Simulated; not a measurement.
# Single-point calculation, with input and output: AlP

System: AlP (P6₃mc, 4 atoms in the cell).
Method: DFT PBE, scalar-relativistic, plane waves, PAW, PAW set soft_1, no spin polarisation.

The structure derives from a Materials Project entry. Figures and captions count atoms from 1; the log counts them from 0 in places.

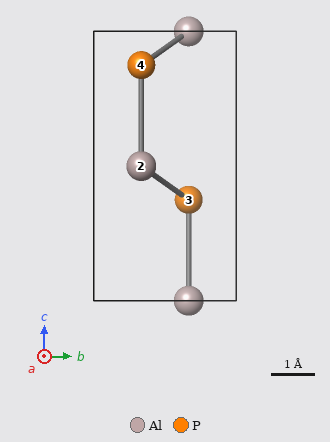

Fig. 1: The structure as given in the input (ball-and-stick view of the cell of the calculation, along the a axis; atoms are numbered from 1 in the order of the input). Near neighbours in the crystal (not all of them lie inside the picture): Al has 4 P at 2.38 to 2.39 Å; P has 4 Al at 2.38 to 2.39 Å.

### Input file
```yaml
crystal:
  lattice:
    - [3.8874394321, 0.0, 0.0]
    - [-1.9437197161, 3.3666213039, 0.0]
    - [0.0, 0.0, 6.3803449519]
  atoms:
    - { symbol: Al, position: [0.3333333333, 0.6666666667, 4.33009e-05] }
    - { symbol: Al, position: [0.6666666667, 0.3333333333, 0.5000433009] }
    - { symbol: P, position: [0.3333333333, 0.6666666667, 0.3749566991] }
    - { symbol: P, position: [0.6666666667, 0.3333333333, 0.8749566991] }
basis:
  ecutwfc: 420
kpoints:
  mp_grid: { grid: [9, 9, 6] }
hamiltonian:
  xc: pbe
  pseudopotentials: { kind: paw, paw: { folder: soft_1 } }
scf:
  occupations: { method: gaussian, width: 0.05 }
output:
  forces: true
  stress: true
  eigenvalues: true
  write_density: true
  write_potential: true
  elf: true
  volumetric_format: npy
```

Launched with:
```bash
dft run input.yaml --threads 1 --pin off --max-ram 2048MiB --backend cpu --events-out ev --progress --plain --runs-dir out
```

### The program's output
```
Engine: dft, aarch64-unknown-linux-gnu
Pseudopotentials: kind: paw
Pseudopotential: Al, paw, valence charge 3, recommended cutoff 420 eV (normal), [file]
Pseudopotential: P, paw, valence charge 5, recommended cutoff 420 eV (normal), [file]
Functional definition: PBE
  parameter kappa = 0.804
  parameter beta = 0.06672455060314922
  exchange = pbe_x(kappa = kappa, mu = beta*pi^2/3)
  correlation = pbe_c(beta = beta)
Crystal: 4 atoms, lattice volume = 83.503 Å³
Basis set: ecut = 420 eV, 1665 PW (Γ), exchange–correlation on 54×54×90 points (8 copies of the dense FFT grid, shifted against one another)
Bands: 12, of which v1, the nominal top of the filled ones, is band 8 counted from 1 (7 counted from 0)
Symmetry: 12 space group operations
Space group: P63mc (ITA 186), of the structure as read, at distance tolerance 4.4e-5 Å
k-points: 48 of 486 (time reversal used)
Non-local potential: Al, projectors of the file, l = 0: 2, l = 1: 2, l = 2: 1
Non-local potential: P, projectors of the file, l = 0: 2, l = 1: 2, l = 2: 1
PAW form: soft (Blöchl's): semilocal exchange-correlation on the pseudo side does not see the compensation charge
PAW one-centre angular grid: Al, 110 points (default); XC on 64 Gauss nodes
PAW one-centre angular grid: P, 110 points (default); XC on 64 Gauss nodes
Initial density: superposition of atomic densities (chi_scale 0.1, normalization cell, long waves kept (reshape's long-wave potential 0.00 eV rms))
Initial wavefunctions: pseudopotential atomic-orbital guess
Functional: x = pbe(κ = 0.804, μ = 0.2195149727645171), c = pbe(β = 0.06672455060314922)
SCF iter   1: F=—  HF=-2589.411829 eV  |F-HF|=—  |Δ(HF+E_count)|=         —  Δρ=4.35e-2  dr2=2.09e0  ethr=3.10e-3  ⟨swp⟩=6.9  Hψ=4551  notcnv=0
preconditioner: auto → none  [insulator: Δε(μ)=2.520 eV  Ē_g=8.666 eV  σ=0.050 eV  W_gap=1.00  n_scr=10 (ndim 8)  ℏωp=16.3 eV  f_vac=0.000  D(μ)=0.00/eV (n_scr^D=0)  ε∞_Penn≈4.5]
SCF iter   2: F=—  HF=-2588.904666 eV  |F-HF|=—  |Δ(HF+E_count)|=   5.07e-1  Δρ=1.84e-2  dr2=2.01e-1  ethr=3.10e-3  ⟨swp⟩=3.0  Hψ=1700  notcnv=0
SCF iter   3: F=—  HF=-2588.878055 eV  |F-HF|=—  |Δ(HF+E_count)|=   2.66e-2  Δρ=6.31e-3  dr2=2.73e-2  ethr=1.25e-3  ⟨swp⟩=1.8  Hψ=683  notcnv=0
SCF iter   4: F=—  HF=-2588.875511 eV  |F-HF|=—  |Δ(HF+E_count)|=   2.54e-3  Δρ=4.68e-4  dr2=1.45e-4  ethr=1.71e-4  ⟨swp⟩=3.0  Hψ=1035  notcnv=0
SCF iter   5: F=—  HF=-2588.875596 eV  |F-HF|=—  |Δ(HF+E_count)|=   8.44e-5  Δρ=6.29e-5  dr2=2.22e-6  ethr=9.08e-7  ⟨swp⟩=2.2  Hψ=967  notcnv=0
SCF iter   6: F=—  HF=-2588.875600 eV  |F-HF|=—  |Δ(HF+E_count)|=   3.81e-6  Δρ=1.70e-5  dr2=2.42e-7  ethr=6.25e-10  ⟨swp⟩=14.0  Hψ=5685  notcnv=0
SCF iter   7: F=-2588.875600 eV  HF=-2588.875600 eV  |F-HF|=5.98e-10  |Δ(HF+E_count)|=  4.84e-10  Δρ=2.34e-6  dr2=3.97e-9  ethr=6.25e-10  ⟨swp⟩=9.8  Hψ=3832  notcnv=0
SCF 1 converged in 7 iterations: F = -2588.875600 eV  dr2 = 3.97e-9
  greatest PAW one-centre occupation: 0.773 electrons in one spin orbital (limit 2), on the P atom at site 3 (counted from 0), in its partial waves of l = 0
SCF converged after 7 iterations
Free energy (F): -2588.875600 eV
Harris-Foulkes:  -2588.875600 eV  (|F-HF|=5.98e-10)
Internal energy: -2588.875600 eV  (E = F + TS)
E sigma→0 (E₀):  -2588.875600 eV
Fermi energy:    5.886064 eV
--- Per-component energies (eV) ---
  E_band       = 6.567169
  E_kinetic    = 182.879496
  E_local      = -161.785870  (includes V_loc(G=0)·N_el)
  E_nonlocal   = 84.814303
  E_hartree    = 51.722234
  E_xc         = -221.260244
  E_vxc        = -180.360866  (∫ρ·V_xc dr)
  E_paw        = -2055.328446  (= ΣΔE_a)
  E_vpaw       = -22.424435  (= ΣTr[D̂ρ^β])
  E_aug_tail   = -0.000004  (compensation charges beyond the density's cutoff)
  E_ewald      = -469.917068
  E_smearing   = -0.000000  (= −TS)
  E_closure    = -0.000000  (closes the sum)
  Σ components = -2588.875600   (vs F -2588.875600, Δ=0.00e0)
--- Forces (eV/Å), atoms counted from 1 ---
  atom   1  Al    -0.00000000     0.00000000     0.00046321
  atom   2  Al     0.00000000    -0.00000000     0.00046321
  atom   3  P      0.00000000     0.00000000    -0.00048044
  atom   4  P     -0.00000000    -0.00000000    -0.00048044
  max |Σ_I F_I| component: 3.45e-5 eV/Å
--- Stress (GPa, compression-positive) ---
        0.010817      -0.000000      -0.000000
       -0.000000       0.010817      -0.000000
       -0.000000       0.000000       0.029184
  P = ⅓ Tr σ = 0.0169 GPa (0.169 kbar)
--- Band table (eV; the first three rows and the last of 48) ---
  k-point 0: bands = ["-6.5754", "-4.9570", "-0.6317", "3.9774", "3.9774", "4.7782", "4.8867", "4.8867", "7.2394", "8.0030", "9.1122", "9.1122"]
  k-point 1: bands = ["-6.5003", "-5.1284", "-0.3114", "4.0283", "4.0283", "4.1440", "4.8128", "4.8128", "7.3350", "8.5131", "9.1581", "9.1581"]
  k-point 2: bands = ["-6.2808", "-5.5176", "0.5183", "2.9206", "4.1732", "4.1732", "4.6228", "4.6228", "7.6147", "8.5446", "9.3211", "9.3211"]
  k-point 47: bands = ["-4.4482", "-4.4482", "-0.2956", "-0.2956", "1.5274", "1.5274", "3.6783", "3.6783", "7.9675", "7.9675", "9.6119", "9.6119"]
```

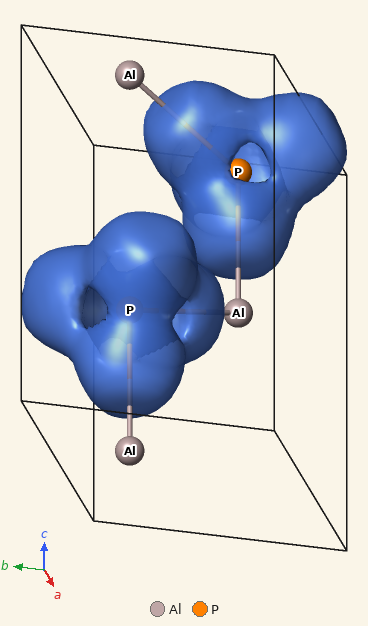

Fig. 2: Isosurface of the ELF at 0.75 (blue), seen at an oblique angle. Core shells and regions of very low density are left out. Sticks mark near contacts. The outline is the cell set on symmetry axes. Core electrons are frozen (PAW), so the fields are smoothed inside the atomic spheres.

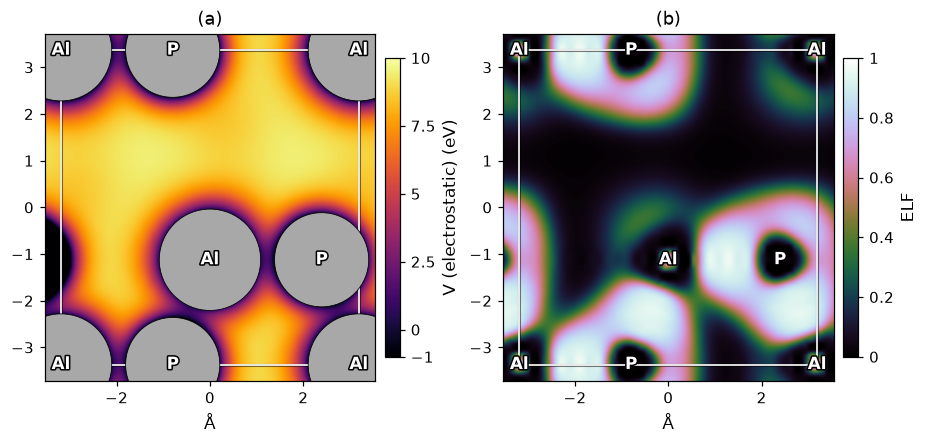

Fig. 3: (a) electrostatic potential (local pseudopotential plus Hartree) felt by an electron; (b) ELF on the (110) plane of the conventional cell. Grey discs, where drawn, cover atomic cores. Al–P (2.38 Å): the ELF peaks at about 0.95 between the atoms, which marks localised, shared-pair bonding. Outside the cores the potential energy rises away from the atoms and is highest about 2.3 Å from the nearest atoms; outside the discs it spans about 10 eV, and its zero is arbitrary.

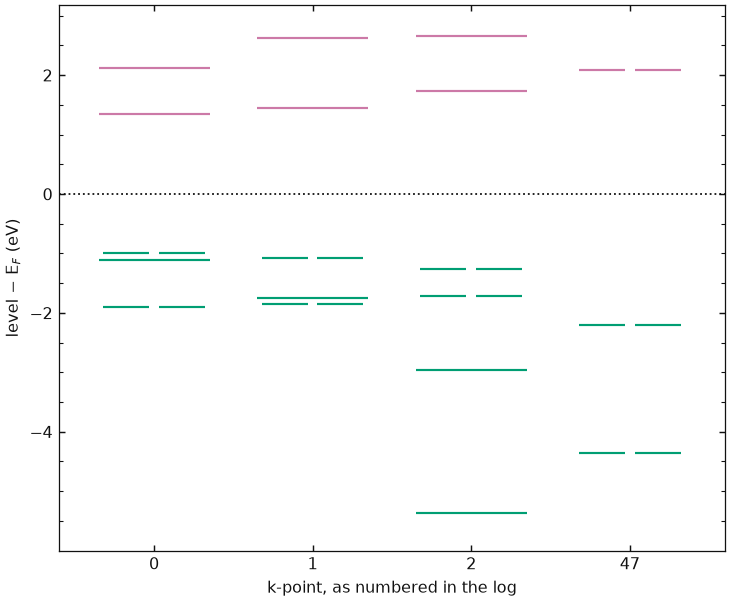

Fig. 4: Kohn–Sham levels near the Fermi level (dotted) at the few k-points that the log prints; levels within 0.02 eV of each other stand side by side. Among these points the highest filled and lowest empty levels are 2.35 eV apart; the gap on the full mesh, 2.00 eV, has an edge at a point that isn't printed.

### Key numbers

```json
{"quantity": "outcome", "value": "converged"}
{"quantity": "space group (tolerance 0.01 Å)", "value": "P6₃mc (186)"}
{"quantity": "electrons treated", "value": "16"}
{"quantity": "free energy", "value": "−2588.8756 eV"}
{"quantity": "Fermi energy", "value": "5.886 eV"}
{"quantity": "gap on the k-point mesh", "value": "2.00 eV"}
{"quantity": "pressure", "value": "0.02 GPa"}
{"quantity": "largest force (length of the vector)", "value": "under 0.001 eV/Å"}
{"quantity": "hardware", "value": "1 thread of Arm Neoverse N1, 98 GiB of memory available, shared host"}
{"quantity": "wall time", "value": "15 s"}
{"quantity": "peak memory", "value": "0.34 GiB"}
```
